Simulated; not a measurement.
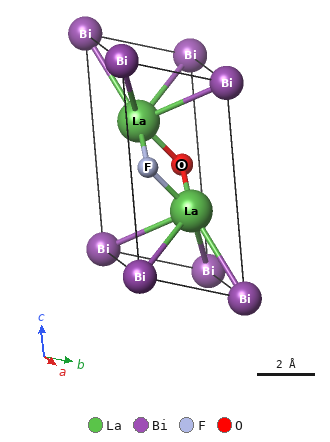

Fig. 1: The structure (ball-and-stick view of the reduced cell, seen slightly off an axis).

# Run report: La2BiOF, single-point calculation

- system: La2BiOF (defect cell, 5 atoms in the cell)
- method: DFT, PBEsol, PAW with the program's default frozen-core files, scalar-relativistic, no spin polarisation

The structure derives from a Materials Project entry. It belongs to a series of runs on one base structure; here: atom 4 (O) replaced by F, PAW files. Figures and captions count atoms from 1; the log counts them from 0 in places.

## Input file
```yaml
crystal:
  lattice:
    - [-2.03704185, 2.03704185, 7.10340579]
    - [2.03704185, -2.03704185, 7.10340579]
    - [2.03704185, 2.03704185, -7.10340579]
  atoms:
    - { symbol: La, position: [0.66467372, 0.66467372, 0.0] }
    - { symbol: La, position: [0.33532628, 0.33532628, 0.0] }
    - { symbol: Bi, position: [0.0, 0.0, 0.0] }
    - { symbol: F, position: [0.75, 0.25, 0.5] }
    - { symbol: O, position: [0.25, 0.75, 0.5] }
kpoints:
  mp_grid: { grid: [9, 9, 9] }
scf:
  occupations: { method: fermi_dirac, width: 0.0816 }
hamiltonian:
  xc: pbesol
  pseudopotentials: { kind: paw }
output:
  forces: true
  stress: true
  eigenvalues: true
```

Run as:
```bash
dft run input.yaml --threads 2 --pin off --max-ram 5120MiB --backend cpu --events-out ev --progress --plain --runs-dir out
```

## Log
```
basis.fft_grid_basis auto: the FFT boxes are laid along the combinations [[1, 0, 1], [0, 1, 1], [0, 0, 1]] of the cell's own vectors, 4.074, 4.074 and 7.665 Å long. The dense box has 30×30×54 points. Along the cell's own vectors, as sized, it would have 54×54×54, 3.24 times as many. Of the 8 symmetry operations that the crystal satisfies within crystal.symmetry.tolerance (time reversal apart; of a slab, those that keep its plane) the dense box along the cell's own vectors carries 8, and the one as laid loses 6 of those. basis.fft_grid_basis: typed keeps the cell's own vectors: state it where this run's energies or levels are differenced outside the engine with another run's, or held beside a run that keeps those vectors.
Engine: dft, aarch64-unknown-linux-gnu
Pseudopotentials: kind: paw
Pseudopotential: La, paw, valence charge 11, recommended cutoff 420 eV (normal), La.paw
Pseudopotential: Bi, paw, valence charge 15, recommended cutoff 420 eV (normal), Bi.paw
Pseudopotential: F, paw, valence charge 7, recommended cutoff 420 eV (normal), F.paw
Pseudopotential: O, paw, valence charge 6, recommended cutoff 420 eV (normal), O.paw
Functional definition: PBEsol
  exchange = pbesol_x
  correlation = pbesol_c
Crystal: 5 atoms, lattice volume = 117.903 Å³
Basis set: ecut = 420 eV, 2283 PW (Γ), FFT grids on a1+a3, a2+a3, a3, exchange–correlation on 60×60×108 points (8 copies of the dense FFT grid, shifted against one another)
Bands: 30, of which v1, the nominal top of the filled ones, is band 25 counted from 1 (24 counted from 0)
Symmetry: 8 space group operations
Space group: I-4m2 (ITA 119), of the structure as read, at distance tolerance 4.9e-5 Å
k-points: 75 of 729 (time reversal used)
Non-local potential: La, projectors of the file, l = 0: 3, l = 1: 2, l = 2: 2, l = 3: 3
Non-local potential: Bi, projectors of the file, l = 0: 2, l = 1: 2, l = 2: 2, l = 3: 2
Non-local potential: F, projectors of the file, l = 0: 2, l = 1: 2, l = 2: 1
Non-local potential: O, projectors of the file, l = 0: 2, l = 1: 2, l = 2: 1
PAW form: soft (Blöchl's): semilocal exchange-correlation on the pseudo side does not see the compensation charge
PAW frozen core: La, regenerated for the run's functional, and the local potential with it (the file was generated under x = pbe(κ = 0.804, μ = 0.2195149727645171), c = pbe(β = 0.06672455060314922))
PAW frozen core: Bi, regenerated for the run's functional, and the local potential with it (the file was generated under x = pbe(κ = 0.804, μ = 0.2195149727645171), c = pbe(β = 0.06672455060314922))
PAW frozen core: F, regenerated for the run's functional, and the local potential with it (the file was generated under x = pbe(κ = 0.804, μ = 0.2195149727645171), c = pbe(β = 0.06672455060314922))
PAW frozen core: O, regenerated for the run's functional, and the local potential with it (the file was generated under x = pbe(κ = 0.804, μ = 0.2195149727645171), c = pbe(β = 0.06672455060314922))
PAW one-centre angular grid: La, 590 points (default); XC on 64 Gauss nodes
PAW one-centre angular grid: Bi, 590 points (default); XC on 64 Gauss nodes
PAW one-centre angular grid: F, 110 points (default); XC on 64 Gauss nodes
PAW one-centre angular grid: O, 110 points (default); XC on 64 Gauss nodes
Initial density: superposition of atomic densities (neutral atoms: chi_scale 0, normalization atom), corrected by the library's trained network
Initial wavefunctions: pseudopotential atomic-orbital guess
Functional: x = pbesol(κ = 0.804, μ = 0.12345679012345678), c = pbesol(β = 0.046)
SCF iter   1: F=—  HF=-25933.210961 eV  |F-HF|=—  |Δ(HF+E_count)|=         —  Δρ=1.22e-2  dr2=3.07e-1  ethr=1.77e-3  ⟨swp⟩=6.3  Hψ=10797  notcnv=0
preconditioner: auto → Kerker (q_TF=auto, 2.365 Å⁻¹)  [metal: Δε(μ)=0.020 eV  Ē_g=14.216 eV  σ=0.082 eV  W_gap=0.06  n_scr=32 (ndim 8)  ℏωp=22.7 eV  f_vac=0.000  D(μ)=2.14/eV (n_scr^D=12)]
SCF iter   2: F=—  HF=-25933.167632 eV  |F-HF|=—  |Δ(HF+E_count)|=   4.33e-2  Δρ=3.77e-3  dr2=6.80e-2  ethr=6.14e-4  ⟨swp⟩=3.0  Hψ=3944  notcnv=0
SCF iter   3: F=—  HF=-25933.160333 eV  |F-HF|=—  |Δ(HF+E_count)|=   7.30e-3  Δρ=2.03e-3  dr2=3.07e-2  ethr=1.36e-4  ⟨swp⟩=1.7  Hψ=2376  notcnv=0
SCF iter   4: F=—  HF=-25933.154728 eV  |F-HF|=—  |Δ(HF+E_count)|=   5.61e-3  Δρ=1.07e-3  dr2=2.72e-3  ethr=6.14e-5  ⟨swp⟩=2.9  Hψ=3162  notcnv=0
SCF iter   5: F=—  HF=-25933.154188 eV  |F-HF|=—  |Δ(HF+E_count)|=   5.40e-4  Δρ=6.11e-4  dr2=5.68e-4  ethr=5.44e-6  ⟨swp⟩=2.0  Hψ=4136  notcnv=0
SCF iter   6: F=—  HF=-25933.154109 eV  |F-HF|=—  |Δ(HF+E_count)|=   7.92e-5  Δρ=2.33e-4  dr2=6.83e-5  ethr=1.14e-6  ⟨swp⟩=2.1  Hψ=4138  notcnv=0
SCF iter   7: F=—  HF=-25933.154086 eV  |F-HF|=—  |Δ(HF+E_count)|=   2.34e-5  Δρ=5.39e-5  dr2=3.24e-6  ethr=1.37e-7  ⟨swp⟩=2.1  Hψ=3231  notcnv=0
SCF iter   8: F=—  HF=-25933.154087 eV  |F-HF|=—  |Δ(HF+E_count)|=   1.01e-6  Δρ=1.21e-5  dr2=2.55e-7  ethr=6.47e-9  ⟨swp⟩=3.4  Hψ=4566  notcnv=0
SCF iter   9: F=-25933.154087 eV  HF=-25933.154087 eV  |F-HF|=1.80e-8  |Δ(HF+E_count)|=   5.32e-8  Δρ=4.51e-6  dr2=4.18e-8  ethr=2.00e-10  ⟨swp⟩=11.2  Hψ=11168  notcnv=0
SCF 1 converged in 9 iterations: F = -25933.154087 eV  dr2 = 4.18e-8
  greatest PAW one-centre occupation: 0.987 electrons in one spin orbital (limit 2), on the Bi atom at site 2 (counted from 0), in its partial waves of l = 2
SCF converged after 9 iterations
Free energy (F): -25933.154087 eV
Harris-Foulkes:  -25933.154087 eV  (|F-HF|=1.80e-8)
Internal energy: -25933.090486 eV  (E = F + TS)
E sigma→0 (E₀):  -25933.122286 eV
Entropy (-TS):   -0.063601 eV (-12.720 meV/atom)
Fermi energy:    11.777435 eV
--- Per-component energies (eV) ---
  E_band       = -201.843324
  E_kinetic    = 1070.377254
  E_local      = -3383.032330  (includes V_loc(G=0)·N_el)
  E_nonlocal   = 881.650092
  E_hartree    = 1193.139640
  E_xc         = -577.804766
  E_vxc        = -632.978245  (∫ρ·V_xc dr)
  E_paw        = -21517.549200  (= ΣΔE_a)
  E_vpaw       = -524.140773  (= ΣTr[D̂ρ^β])
  E_aug_tail   = 0.004015  (compensation charges beyond the density's cutoff)
  E_ewald      = -3600.381693
  E_core_change = 0.506502  (= ΣΔE_core)
  E_smearing   = -0.063601  (= −TS)
  E_closure    = 0.000000  (closes the sum)
  Σ components = -25933.154087   (vs F -25933.154087, Δ=0.00e0)
--- Forces (eV/Å), atoms counted from 1 ---
  atom   1  La    -0.00000000     0.00000000    -2.60744189
  atom   2  La     0.00000000     0.00000000     2.60744189
  atom   3  Bi     0.00000000     0.00000000     0.00000000
  atom   4  F      0.00000000     0.00000000     0.00000000
  atom   5  O     -0.00000000     0.00000000    -0.00000000
  max |Σ_I F_I| component: 1.39e-17 eV/Å
--- Stress (GPa, compression-positive) ---
        3.459238       0.000000       0.000000
        0.000000       3.459238       0.000000
        0.000000       0.000000      -3.610459
  P = ⅓ Tr σ = 1.1027 GPa (11.027 kbar)
--- Band table (eV; the first three rows and the last of 75) ---
  k-point 0: bands = ["-22.3297", "-21.9891", "-16.2217", "-10.5289", "-10.5287", "-10.5287", "-10.5160", "-10.4983", "-8.9150", "-6.2900", "-6.2900", "-5.6139", "-5.6139", "-5.5853", "-4.8357", "0.9467", "1.6540", "2.3737", "2.3737", "5.0410", "6.0600", "6.0600", "9.4816", "11.7287", "11.7508", "11.7508", "12.3195", "12.3258", "12.3871", "12.7693"]
  k-point 1: bands = ["-22.2950", "-21.9919", "-16.2755", "-10.5300", "-10.5293", "-10.5270", "-10.5105", "-10.5006", "-9.0675", "-6.3360", "-6.1194", "-5.7258", "-5.6789", "-5.5463", "-4.6705", "1.0033", "1.7220", "2.3695", "2.4294", "5.1667", "5.9959", "6.1334", "9.4974", "10.9496", "11.0652", "11.9415", "12.4025", "12.4193", "12.5765", "12.6534"]
  k-point 2: bands = ["-22.2050", "-21.9993", "-16.4118", "-10.5334", "-10.5317", "-10.5221", "-10.5068", "-10.4964", "-9.3892", "-6.3866", "-5.9437", "-5.8018", "-5.7260", "-5.5561", "-4.3591", "1.1932", "1.8958", "2.3491", "2.5743", "5.4865", "5.8686", "6.3270", "9.4253", "10.0369", "10.0995", "12.2375", "12.4325", "12.4702", "12.5378", "12.6802"]
  k-point 74: bands = ["-22.3104", "-21.9928", "-16.2481", "-10.5299", "-10.5284", "-10.5280", "-10.5131", "-10.4994", "-8.9893", "-6.2751", "-6.2550", "-5.6890", "-5.6176", "-5.6170", "-4.6955", "0.9108", "1.7958", "2.3579", "2.3976", "5.2234", "6.0180", "6.0695", "8.7456", "10.8270", "11.7092", "11.9306", "12.3745", "12.3759", "12.6239", "12.7873"]
```

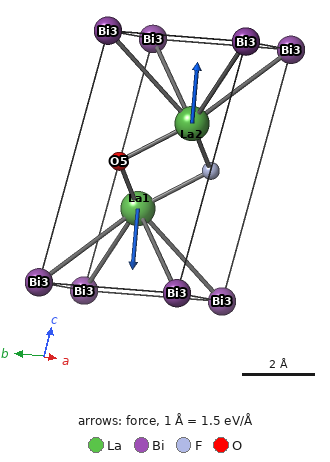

Fig. 2: Forces on the atoms as blue arrows (ball-and-stick view of the reduced cell, seen at an oblique angle; atoms are numbered from 1 in the order of the input). The largest act on La1, La2 (2.61 eV/Å). The geometry is not a stationary point of this energy.

## Summary

```csv
quantity,value
outcome,converged
electrons treated,50
free energy,−25933.1541 eV
Fermi energy,11.777 eV
pressure,1.10 GPa
largest force (length of the vector),2.607 eV/Å
hardware,"2 threads of Arm Neoverse N1, 54 GiB of memory available, shared host"
wall time,36 s (CPU time 69 s)
peak memory,0.51 GiB
```

Spin–orbit coupling is left out, which matters for Bi.
